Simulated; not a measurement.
**Geometry relaxation, with input and output: C3H5Si (charge +1)**

The run: geometry relaxation of C3H5Si, charge +1. Method and program: RKS PBE0-D4/def2-TZVP.

Figures and captions count atoms from 1; the log counts them from 0 in places.

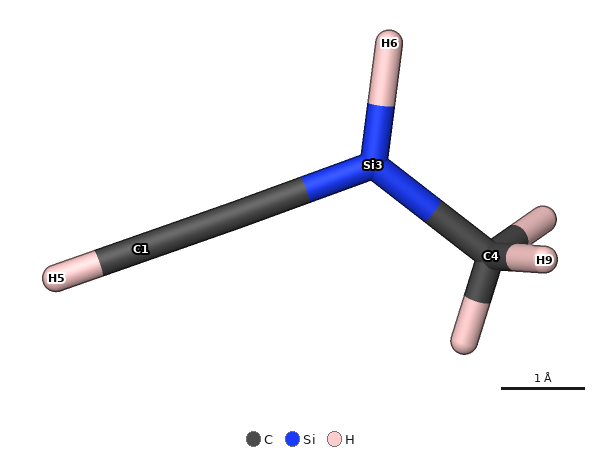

The input geometry (stick view, seen at a tilt; atoms are numbered from 1 in the order of the input). Bond lengths as drawn: C–C 1.23 Å, C–H 1.09 to 1.12 Å, C–Si 1.77 to 1.83 Å and H–Si 1.49 Å.

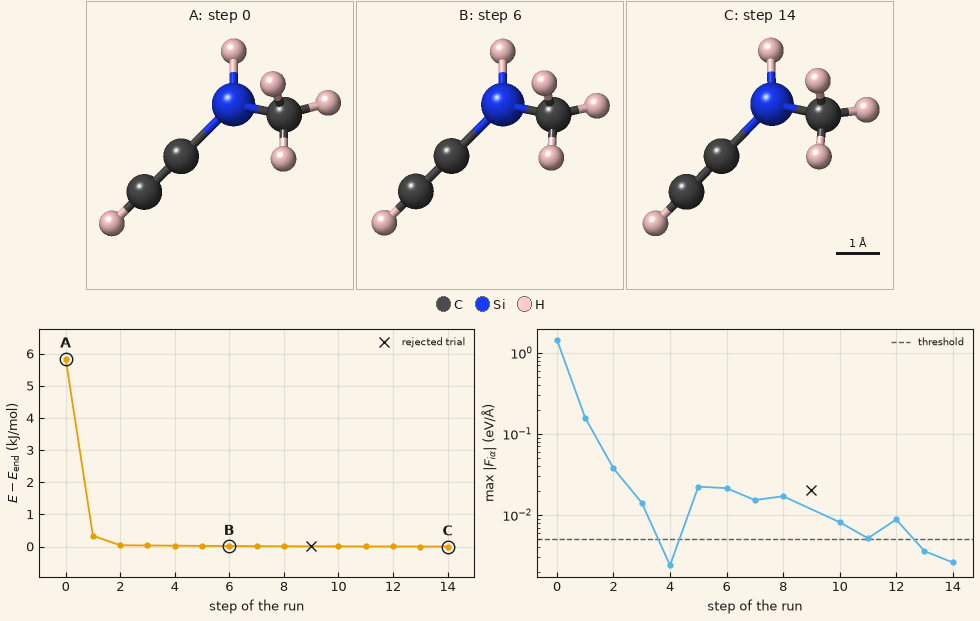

Frames of the relaxation (ball-and-stick view, seen at a tilt) above the curves, on which the letters mark them (the first geometry is step 0 here and step 1 in the log).

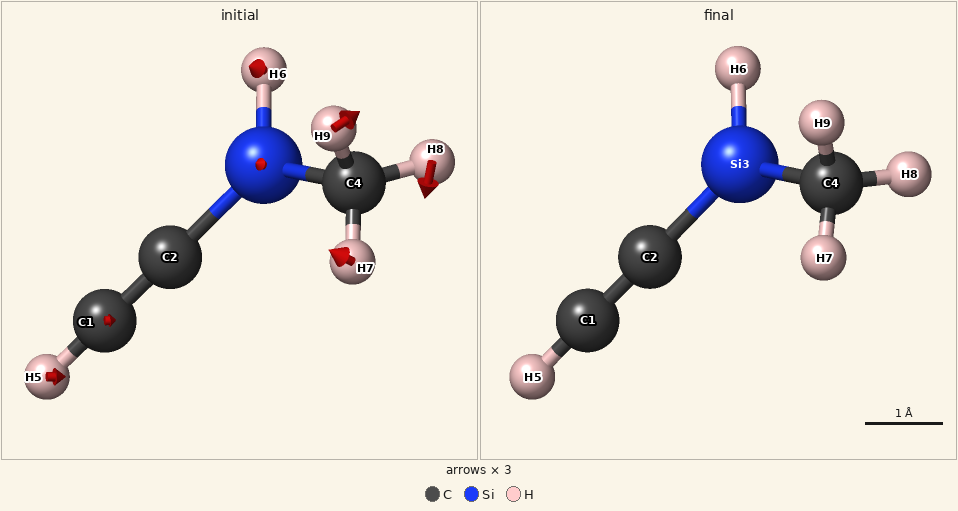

Before (left) and after (right) the relaxation, at one scale (ball-and-stick view, seen at a tilt). The red arrows give the displacements, magnified 3 times. Over 14 geometry steps the energy falls by 5.85 kJ/mol. The largest force component goes from 1.4 to 0.0026 eV/Å. The line search rejected the trial step at point 9 (counted from 0) and went back. The atom that moves furthest after the best rigid fit is H8 (0.18 Å). Largest moves by element: H 0.18 Å, C 0.05 Å, Si 0.05 Å. Distances before and after: C1–C2 1.235 → 1.211 Å, Si3–H6 1.491 → 1.471 Å, C2–Si3 1.770 → 1.751 Å, C4–H9 1.116 → 1.098 Å. (Atoms are counted from 1 in the order of the input.)

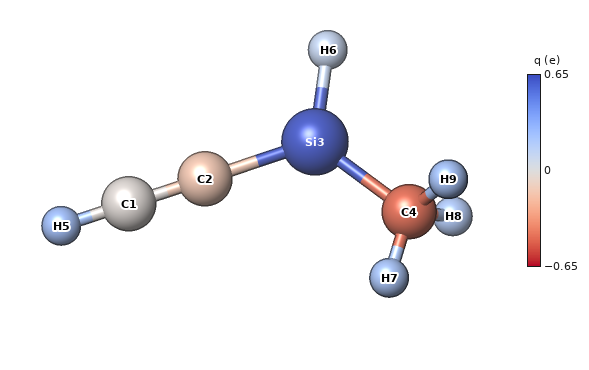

Mulliken charges, as the colour of each atom (ball-and-stick view, seen at a tilt; atoms are numbered from 1 in the order of the input). By element: C −0.45 to −0.02, Si +0.62 and H +0.12 to +0.25 e.

The input and output of the run follow.

Input:
```yaml
crystal:
  periodic: [false, false, false]
  atoms:
    - {symbol: C, position_ang: [0.227352, 1.673673, -2.194828]}
    - {symbol: C, position_ang: [0.437266, 1.042423, -1.154678]}
    - {symbol: Si, position_ang: [0.759121, 0.147473, 0.338469]}
    - {symbol: C, position_ang: [-0.455119, -1.006517, 1.075022]}
    - {symbol: H, position_ang: [0.042164, 2.231063, -3.112544]}
    - {symbol: H, position_ang: [2.077019, 0.399366, 0.988545]}
    - {symbol: H, position_ang: [-1.306457, -1.211758, 0.397968]}
    - {symbol: H, position_ang: [0.051607, -1.952048, 1.369800]}
    - {symbol: H, position_ang: [-0.838632, -0.551966, 2.019418]}
basis:
  gaussian: {orbitals: def2-TZVP}
total_charge: 1
hamiltonian: {xc: pbe0, dispersion: d4}
relax: {f_tol: 0.005, max_steps: 200}
```

Launch command:
```bash
dft run in.yaml --threads 2 --pin off --events-out ev --progress --plain --max-ram 4352MiB
```

What the program printed:
```
Functional definition: PBE0
  name "PBE0"
  cite "Adamo & Barone, J. Chem. Phys. 110, 6158 (1999) doi:10.1063/1.478522"
  cite "Perdew, Burke & Ernzerhof, Phys. Rev. Lett. 77, 3865 (1996) doi:10.1103/PhysRevLett.77.3865"
  parent pbe
  parameter a = 0.25
  parameter kappa = 0.804
  parameter beta = 0.06672455060314922
  exchange = (1 - a)*pbe_x(kappa = kappa, mu = beta*pi^2/3) + a*exact_x
  correlation = pbe_c(beta = beta)
1028 factors; their error is unknown
mean field evaluation 1: about -11040.4434 eV, gradient 7.8e1 eV
mean field evaluation 2: about -11030.0274 eV, gradient 9.1e1 eV
mean field evaluation 4: about -11053.6966 eV, gradient 1.5e1 eV
mean field evaluation 8: about -11054.2516 eV, gradient 1.5e-1 eV
mean field evaluation 16: about -11054.2825 eV, gradient 2.5e-4 eV
mean field -11054.28252320 eV, -406.2373898656 hartree, gradient 1.3e-5 eV, S^2 0.000000; 0 other end points of the search recorded, 0 dependent functions left out
the calculation of the forces begins
reference -11054.28255403 eV, -406.2373909986 hartree; 18, 18 occupied and 142, 142 virtual orbitals, 1028 factors
relax step   1: F+E_penalty+E_count = -11054.40400870 eV  Δ(F+E_penalty+E_count) = +0.000e0 eV  max|allowed force component| = 1.449e0 eV/Å  Δτ_max = 0.0000 Å  (29 SCF iters, accepted)
these checks for a lower state are left out or cut short: starts, cluster_reference, orbital_swaps, neighbouring_geometries, increment
1028 factors; their error is unknown
mean field -11054.33892471 eV, -406.2394625831 hartree, gradient 1.2e-5 eV, S^2 0.000000; 0 other end points of the search recorded, 0 dependent functions left out
[... from here on the field's lines of each further geometry are left out, up to the last ...]
relax step   2: F+E_penalty+E_count = -11054.46114283 eV  Δ(F+E_penalty+E_count) = -5.713e-2 eV  max|allowed force component| = 1.576e-1 eV/Å  Δτ_max = 0.0432 Å  (34 SCF iters, accepted)
relax step   3: F+E_penalty+E_count = -11054.46420387 eV  Δ(F+E_penalty+E_count) = -3.061e-3 eV  max|allowed force component| = 3.758e-2 eV/Å  Δτ_max = 0.0109 Å  (34 SCF iters, accepted)
relax step   4: F+E_penalty+E_count = -11054.46426931 eV  Δ(F+E_penalty+E_count) = -6.544e-5 eV  max|allowed force component| = 1.417e-2 eV/Å  Δτ_max = 0.0039 Å  (34 SCF iters, accepted)
relax step   5: F+E_penalty+E_count = -11054.46432962 eV  Δ(F+E_penalty+E_count) = -6.031e-5 eV  max|allowed force component| = 2.398e-3 eV/Å  Δτ_max = 0.0116 Å  (34 SCF iters, accepted)
relax step   6: F+E_penalty+E_count = -11054.46439776 eV  Δ(F+E_penalty+E_count) = -6.814e-5 eV  max|allowed force component| = 2.237e-2 eV/Å  Δτ_max = 0.0311 Å  (33 SCF iters, accepted)
relax step   7: F+E_penalty+E_count = -11054.46443576 eV  Δ(F+E_penalty+E_count) = -3.800e-5 eV  max|allowed force component| = 2.147e-2 eV/Å  Δτ_max = 0.0102 Å  (34 SCF iters, accepted)
relax step   8: F+E_penalty+E_count = -11054.46450565 eV  Δ(F+E_penalty+E_count) = -6.989e-5 eV  max|allowed force component| = 1.527e-2 eV/Å  Δτ_max = 0.0299 Å  (33 SCF iters, accepted)
relax step   9: F+E_penalty+E_count = -11054.46452889 eV  Δ(F+E_penalty+E_count) = -2.324e-5 eV  max|allowed force component| = 1.706e-2 eV/Å  Δτ_max = 0.0180 Å  (33 SCF iters, accepted)
relax step  10: F+E_penalty+E_count = -11054.46452675 eV  Δ(F+E_penalty+E_count) = +2.137e-6 eV  max|allowed force component| = 2.038e-2 eV/Å  Δτ_max = 0.0186 Å  (33 SCF iters, rejected (line search))
relax step  11: F+E_penalty+E_count = -11054.46455249 eV  Δ(F+E_penalty+E_count) = -2.360e-5 eV  max|allowed force component| = 8.168e-3 eV/Å  Δτ_max = 0.0091 Å  (34 SCF iters, accepted)
relax step  12: F+E_penalty+E_count = -11054.46458597 eV  Δ(F+E_penalty+E_count) = -3.349e-5 eV  max|allowed force component| = 5.166e-3 eV/Å  Δτ_max = 0.0200 Å  (33 SCF iters, accepted)
relax step  13: F+E_penalty+E_count = -11054.46459822 eV  Δ(F+E_penalty+E_count) = -1.224e-5 eV  max|allowed force component| = 8.811e-3 eV/Å  Δτ_max = 0.0196 Å  (32 SCF iters, accepted)
relax step  14: F+E_penalty+E_count = -11054.46460270 eV  Δ(F+E_penalty+E_count) = -4.488e-6 eV  max|allowed force component| = 3.591e-3 eV/Å  Δτ_max = 0.0043 Å  (34 SCF iters, accepted)
the calculation of the forces begins
reference -11054.34218370 eV, -406.2395823489 hartree; 18, 18 occupied and 142, 142 virtual orbitals, 1028 factors
relax step  15: F+E_penalty+E_count = -11054.46460491 eV  Δ(F+E_penalty+E_count) = -2.206e-6 eV  max|allowed force component| = 2.601e-3 eV/Å  Δτ_max = 0.0054 Å  (34 SCF iters, accepted)
1028 factors; their error is unknown
mean field evaluation 128: about -11054.2632 eV, gradient 4.6e0 eV
mean field -11054.34215279 eV, -406.2395812126 hartree, gradient 1.1e-5 eV, S^2 0.000000; 1 other end points of the search recorded, 0 dependent functions left out
the calculation of the forces begins
reference -11054.34218370 eV, -406.2395823489 hartree; 18, 18 occupied and 142, 142 virtual orbitals, 1028 factors
Total energy: -11054.46463583 eV, -406.2440823815 hartree
Atom 0 at     0.242988     1.624368    -2.186277 Å, force    -0.000153     0.000284    -0.000569 eV/Å
Atom 1 at     0.437407     1.033665    -1.147657 Å, force     0.000734    -0.001797     0.002601 eV/Å
Atom 2 at     0.731104     0.185020     0.355798 Å, force    -0.000313     0.002138    -0.001967 eV/Å
Atom 3 at    -0.454814    -0.986551     1.065970 Å, force    -0.000486    -0.001312     0.000567 eV/Å
Atom 4 at     0.071633     2.148036    -3.106187 Å, force     0.000068     0.000050     0.000168 eV/Å
Atom 5 at     2.007730     0.471779     1.028933 Å, force    -0.000369    -0.000188    -0.000274 eV/Å
Atom 6 at    -1.349415    -1.094380     0.452644 Å, force     0.000453     0.000103     0.000189 eV/Å
Atom 7 at     0.036273    -1.960467     1.189672 Å, force    -0.000363     0.000567    -0.000126 eV/Å
Atom 8 at    -0.728585    -0.649759     2.074278 Å, force     0.000429     0.000154    -0.000589 eV/Å
Dipole moment:     0.039367    -0.042026     0.095670 e Å
```

Trajectory as extended XYZ (Å, eV, eV/Å), 15 frames, from step=1 to step=15:
```
9
Properties=species:S:1:pos:R:3:forces:R:3 step=1 energy=-11054.40401
C     0.2274    1.6737   -2.1948    0.2843  -0.8598   1.4152
C     0.4373    1.0424   -1.1547   -0.2823   0.8828  -1.4494
Si    0.7591    0.1475    0.3385   -0.0509   0.0966  -0.1545
C    -0.4551   -1.0065    1.0750   -0.1251  -0.1214   0.1287
H     0.0422    2.2311   -3.1125    0.1040  -0.3150   0.5176
H     2.0770    0.3994    0.9885   -0.3173  -0.0573  -0.1627
H    -1.3065   -1.2118    0.3980    0.4336   0.1075   0.3240
H     0.0516   -1.9520    1.3698   -0.2304   0.4549  -0.1681
H    -0.8386   -0.5520    2.0194    0.1843  -0.1883  -0.4507
9
Properties=species:S:1:pos:R:3:forces:R:3 step=2 energy=-11054.46114
C     0.2279    1.6555   -2.1706   -0.0258   0.0673  -0.1130
C     0.4341    1.0381   -1.1497    0.0384  -0.0899   0.1576
Si    0.7541    0.1511    0.3349   -0.0810   0.0128  -0.0895
C    -0.4526   -0.9982    1.0666    0.0225   0.0185   0.0195
H     0.0445    2.2049   -3.0782    0.0284  -0.0855   0.1397
H     2.0597    0.4010    0.9759   -0.0777  -0.0151  -0.0321
H    -1.2942   -1.1977    0.3958    0.1165   0.0286   0.0891
H     0.0506   -1.9345    1.3507   -0.0717   0.1273  -0.0425
H    -0.8297   -0.5485    2.0018    0.0505  -0.0641  -0.1288
9
Properties=species:S:1:pos:R:3:forces:R:3 step=3 energy=-11054.46420
C     0.2272    1.6515   -2.1661   -0.0019  -0.0035   0.0024
C     0.4335    1.0341   -1.1456    0.0134  -0.0226   0.0376
Si    0.7519    0.1498    0.3332   -0.0291   0.0036  -0.0124
C    -0.4504   -0.9946    1.0638    0.0348   0.0307  -0.0175
H     0.0446    2.1983   -3.0696   -0.0034   0.0101  -0.0169
H     2.0519    0.4005    0.9752   -0.0001  -0.0026   0.0010
H    -1.2890   -1.1917    0.3960   -0.0092  -0.0049  -0.0022
H     0.0496   -1.9281    1.3445   -0.0020  -0.0092   0.0025
H    -0.8249   -0.5481    1.9957   -0.0025  -0.0015   0.0056
9
Properties=species:S:1:pos:R:3:forces:R:3 step=4 energy=-11054.46427
C     0.2275    1.6504   -2.1661   -0.0026  -0.0012   0.0002
C     0.4333    1.0342   -1.1446    0.0032   0.0040   0.0009
Si    0.7503    0.1521    0.3346   -0.0004  -0.0102  -0.0047
C    -0.4498   -0.9938    1.0633    0.0056   0.0142  -0.0043
H     0.0452    2.1964   -3.0707    0.0002  -0.0001  -0.0009
H     2.0510    0.4007    0.9760   -0.0012   0.0023   0.0035
H    -1.2901   -1.1893    0.3967   -0.0030  -0.0021   0.0011
H     0.0498   -1.9287    1.3406    0.0002  -0.0032   0.0005
H    -0.8229   -0.5504    1.9974   -0.0019  -0.0036   0.0038
9
Properties=species:S:1:pos:R:3:forces:R:3 step=5 energy=-11054.46433
C     0.2284    1.6486   -2.1679   -0.0005  -0.0004  -0.0001
C     0.4349    1.0345   -1.1453    0.0024   0.0000   0.0009
Si    0.7496    0.1539    0.3353   -0.0021  -0.0017   0.0022
C    -0.4500   -0.9929    1.0630   -0.0010   0.0001  -0.0004
H     0.0460    2.1931   -3.0735   -0.0003  -0.0002  -0.0006
H     2.0473    0.4057    0.9816    0.0005   0.0014  -0.0003
H    -1.2949   -1.1823    0.4006   -0.0015   0.0003  -0.0003
H     0.0489   -1.9315    1.3298    0.0011   0.0001  -0.0017
H    -0.8158   -0.5573    2.0036    0.0014   0.0004   0.0002
9
Properties=species:S:1:pos:R:3:forces:R:3 step=6 energy=-11054.46440
C     0.2308    1.6433   -2.1724    0.0041   0.0008   0.0017
C     0.4383    1.0353   -1.1464   -0.0010  -0.0068   0.0061
Si    0.7467    0.1605    0.3392   -0.0001   0.0055   0.0026
C    -0.4509   -0.9908    1.0623   -0.0158  -0.0222   0.0224
H     0.0489    2.1830   -3.0808   -0.0015   0.0007  -0.0028
H     2.0385    0.4186    0.9949    0.0002   0.0018  -0.0044
H    -1.3078   -1.1633    0.4104    0.0093   0.0053   0.0034
H     0.0469   -1.9390    1.3000   -0.0052   0.0184  -0.0082
H    -0.7970   -0.5759    2.0201    0.0101  -0.0034  -0.0208
9
Properties=species:S:1:pos:R:3:forces:R:3 step=7 energy=-11054.46444
C     0.2316    1.6413   -2.1733    0.0048   0.0009   0.0021
C     0.4390    1.0353   -1.1462   -0.0032  -0.0050   0.0029
Si    0.7456    0.1626    0.3409    0.0020   0.0054   0.0006
C    -0.4514   -0.9904    1.0622   -0.0130  -0.0170   0.0215
H     0.0501    2.1794   -3.0829   -0.0014   0.0004  -0.0023
H     2.0360    0.4232    0.9983   -0.0002   0.0011  -0.0028
H    -1.3116   -1.1567    0.4132    0.0085   0.0038   0.0031
H     0.0462   -1.9412    1.2901   -0.0060   0.0152  -0.0064
H    -0.7911   -0.5818    2.0248    0.0084  -0.0049  -0.0186
9
Properties=species:S:1:pos:R:3:forces:R:3 step=8 energy=-11054.46451
C     0.2342    1.6358   -2.1765    0.0060   0.0010   0.0027
C     0.4404    1.0353   -1.1458   -0.0080  -0.0017  -0.0019
Si    0.7421    0.1693    0.3460    0.0047  -0.0002  -0.0017
C    -0.4526   -0.9894    1.0627   -0.0024  -0.0022   0.0147
H     0.0539    2.1690   -3.0892   -0.0009  -0.0004  -0.0006
H     2.0287    0.4366    1.0080   -0.0007   0.0007   0.0005
H    -1.3223   -1.1372    0.4220    0.0056  -0.0008   0.0055
H     0.0436   -1.9477    1.2610   -0.0082   0.0121  -0.0039
H    -0.7737   -0.6000    2.0391    0.0039  -0.0085  -0.0153
9
Properties=species:S:1:pos:R:3:forces:R:3 step=9 energy=-11054.46453
C     0.2358    1.6325   -2.1784    0.0059   0.0013   0.0016
C     0.4409    1.0349   -1.1458   -0.0091   0.0019  -0.0096
Si    0.7403    0.1728    0.3486    0.0042   0.0009   0.0024
C    -0.4532   -0.9886    1.0629   -0.0026  -0.0032   0.0141
H     0.0566    2.1631   -3.0930   -0.0002  -0.0022   0.0032
H     2.0241    0.4453    1.0139   -0.0005  -0.0009   0.0007
H    -1.3288   -1.1258    0.4279    0.0079  -0.0015   0.0075
H     0.0417   -1.9514    1.2435   -0.0102   0.0138  -0.0029
H    -0.7632   -0.6112    2.0475    0.0045  -0.0099  -0.0171
9
Properties=species:S:1:pos:R:3:forces:R:3 step=10 energy=-11054.46453 accepted=F
C     0.2378    1.6295   -2.1808    0.0046   0.0022   0.0008
C     0.4403    1.0354   -1.1456   -0.0103   0.0076  -0.0085
Si    0.7369    0.1788    0.3524    0.0126  -0.0164  -0.0050
C    -0.4536   -0.9875    1.0636   -0.0110  -0.0028   0.0199
H     0.0606    2.1569   -3.0977    0.0006  -0.0036   0.0049
H     2.0202    0.4522    1.0186   -0.0037   0.0044   0.0031
H    -1.3351   -1.1151    0.4345    0.0101   0.0006   0.0090
H     0.0404   -1.9544    1.2256   -0.0075   0.0193  -0.0038
H    -0.7532   -0.6241    2.0565    0.0046  -0.0113  -0.0204
9
Properties=species:S:1:pos:R:3:forces:R:3 step=11 energy=-11054.46455
C     0.2369    1.6314   -2.1798    0.0049   0.0011   0.0002
C     0.4404    1.0344   -1.1465   -0.0043  -0.0034  -0.0039
Si    0.7396    0.1739    0.3489   -0.0028   0.0082   0.0081
C    -0.4532   -0.9882    1.0634   -0.0026  -0.0038   0.0032
H     0.0588    2.1612   -3.0949   -0.0008  -0.0001   0.0004
H     2.0212    0.4500    1.0169    0.0009  -0.0027  -0.0025
H    -1.3319   -1.1209    0.4321    0.0032  -0.0006   0.0011
H     0.0402   -1.9530    1.2354   -0.0023   0.0025  -0.0010
H    -0.7576   -0.6172    2.0515    0.0038  -0.0013  -0.0056
9
Properties=species:S:1:pos:R:3:forces:R:3 step=12 energy=-11054.46459
C     0.2392    1.6284   -2.1824    0.0033   0.0007   0.0005
C     0.4395    1.0344   -1.1467   -0.0036  -0.0012  -0.0017
Si    0.7361    0.1790    0.3522    0.0010   0.0012   0.0024
C    -0.4538   -0.9873    1.0643   -0.0036  -0.0044   0.0042
H     0.0635    2.1553   -3.0996   -0.0005  -0.0001   0.0001
H     2.0162    0.4584    1.0219   -0.0005  -0.0003  -0.0009
H    -1.3389   -1.1097    0.4398    0.0029   0.0004   0.0018
H     0.0387   -1.9562    1.2165   -0.0016   0.0049  -0.0012
H    -0.7462   -0.6306    2.0610    0.0026  -0.0013  -0.0052
9
Properties=species:S:1:pos:R:3:forces:R:3 step=13 energy=-11054.46460
C     0.2416    1.6256   -2.1850    0.0015   0.0001   0.0006
C     0.4384    1.0342   -1.1472   -0.0014  -0.0010   0.0013
Si    0.7329    0.1834    0.3549    0.0016  -0.0008  -0.0010
C    -0.4545   -0.9866    1.0653   -0.0038  -0.0071   0.0068
H     0.0685    2.1500   -3.1041   -0.0002   0.0002  -0.0002
H     2.0109    0.4670    1.0268   -0.0011   0.0007  -0.0004
H    -1.3458   -1.0991    0.4479    0.0037   0.0008   0.0030
H     0.0371   -1.9592    1.1984   -0.0030   0.0088  -0.0017
H    -0.7348   -0.6436    2.0701    0.0028  -0.0018  -0.0082
9
Properties=species:S:1:pos:R:3:forces:R:3 step=14 energy=-11054.46460
C     0.2422    1.6251   -2.1856    0.0007   0.0002   0.0000
C     0.4379    1.0340   -1.1474   -0.0002  -0.0017   0.0033
Si    0.7320    0.1843    0.3554    0.0010  -0.0003  -0.0024
C    -0.4546   -0.9865    1.0656   -0.0025  -0.0036   0.0030
H     0.0699    2.1491   -3.1051   -0.0002   0.0005  -0.0007
H     2.0096    0.4690    1.0277   -0.0011   0.0007  -0.0004
H    -1.3474   -1.0971    0.4500    0.0014   0.0007   0.0009
H     0.0368   -1.9597    1.1946   -0.0005   0.0035  -0.0010
H    -0.7321   -0.6464    2.0719    0.0013   0.0000  -0.0029
9
Properties=species:S:1:pos:R:3:forces:R:3 step=15 energy=-11054.46460
C     0.2430    1.6244   -2.1863   -0.0002   0.0003  -0.0006
C     0.4374    1.0337   -1.1477    0.0007  -0.0018   0.0026
Si    0.7311    0.1850    0.3558   -0.0003   0.0021  -0.0020
C    -0.4548   -0.9866    1.0660   -0.0005  -0.0013   0.0006
H     0.0716    2.1480   -3.1062    0.0001   0.0001   0.0002
H     2.0077    0.4718    1.0289   -0.0004  -0.0002  -0.0003
H    -1.3494   -1.0944    0.4526    0.0005   0.0001   0.0002
H     0.0363   -1.9605    1.1897   -0.0004   0.0006  -0.0001
H    -0.7286   -0.6498    2.0743    0.0004   0.0002  -0.0006
```

Key numbers:

| quantity | value |
| --- | --- |
| outcome | converged |
| total energy | −11054.4646 eV |
| mean-field energy | −11054.3422 eV |
| dispersion energy | −0.1225 eV |
| SCF solution under orbital rotations | stable |
| largest force (length of the vector) at the end | 0.003 eV/Å |
| hardware | 2 CPU threads, shared host |
| wall time | 40 s (CPU time 74 s) |
| peak memory | 0.34 GiB |

Hardware: 2 threads of Intel Xeon at 2.3 GHz. The machine was shared with other jobs. The program was a development build.
